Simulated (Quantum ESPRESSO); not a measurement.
# The L₃ absorption edge of Ag

Silver (Ag), cubic, space group Fm3̄m (No. 225); a = 4.085 Å. Nearest to the absorbing atom are 12 Ag at 2.89 Å. The Ag L₃ edge was computed with PBE in Quantum ESPRESSO's XSpectra, from dipole transitions into the empty bands. One of the 8 atoms of the repeated cell carries a core hole, and the excited electron sits in the lowest empty state. The lines are broadened by a Lorentzian of 1.2 eV half width that widens to 1.75 eV at 25 eV.

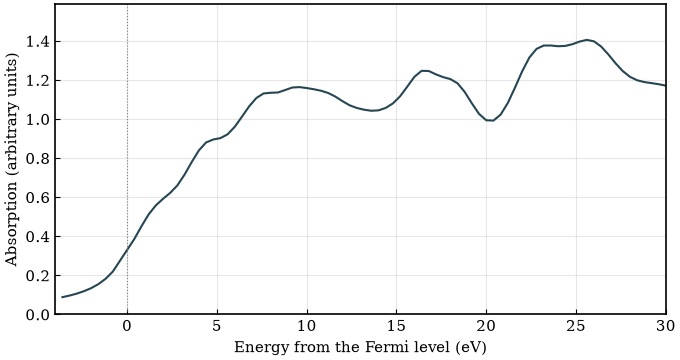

From a 2p level the dipole rule allows empty d and s states of the Ag atom; the d states dominate as a rule. The curve peaks 25.6 eV above the Fermi level, with others at 9.5 eV and 16.6 eV. Half of the greatest height is reached at 3.1 eV. The L₂ edge, which follows at higher energy, isn't included. The holes repeat every 5.8 Å, close enough that they may still act on each other.

Measured cost of the runs behind these results (PBE, Ag, cutoff 49 Ry), all on 4 MPI ranks of Arm Neoverse V1, shared host:

| program | run | atoms | k-mesh | core hole | wall time |
| --- | --- | --- | --- | --- | --- |
| Quantum ESPRESSO's pw.x | SCF | 1 | 11×11×11 | – | 2.5 s |
| Quantum ESPRESSO's pw.x | SCF | 8 | 6×6×6 | XCH | 42 s |
| Quantum ESPRESSO's xspectra.x | absorption spectrum | 8 | 5×5×5 | XCH | 1.8 min |

Each time is that of one step. Some steps read the files of earlier runs, which need not all be listed here.

[This study's Quantum ESPRESSO runs used version 7.5.]
